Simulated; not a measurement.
# The band structure of LaPd₃

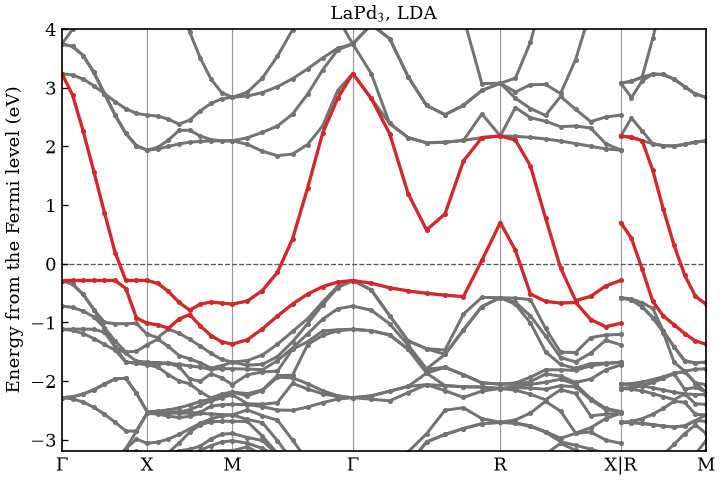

LaPd₃ (space group Pm3̄m, No. 221), with a = 4.228 Å. The bands below were taken from an LDA+U calculation by the program (a plane-wave cutoff of 420 eV and 8 × 8 × 8 k-points). Dots are the computed points. Zero is the Fermi level.

Two bands cross the Fermi level on these lines, so there is no gap. The lowest of them runs from −1.37 eV at M to 0.70 eV at R. Another, higher up, runs from −0.79 eV between M and X (about 50 % of the way from M) to 3.24 eV at Γ. The run leaves out spin–orbit coupling, which splits some of these bands by up to a few tenths of an eV.

Cost of the run (SCF, states at listed k-points, bands and DOS, LDA+U, LaPd3, 4 atoms, k-mesh 8×8×8, cutoff 420 eV, dense mesh 12×12×12): 7.6 s of wall time on 4 threads of AMD EPYC 9R14 (Zen 4), shared host.
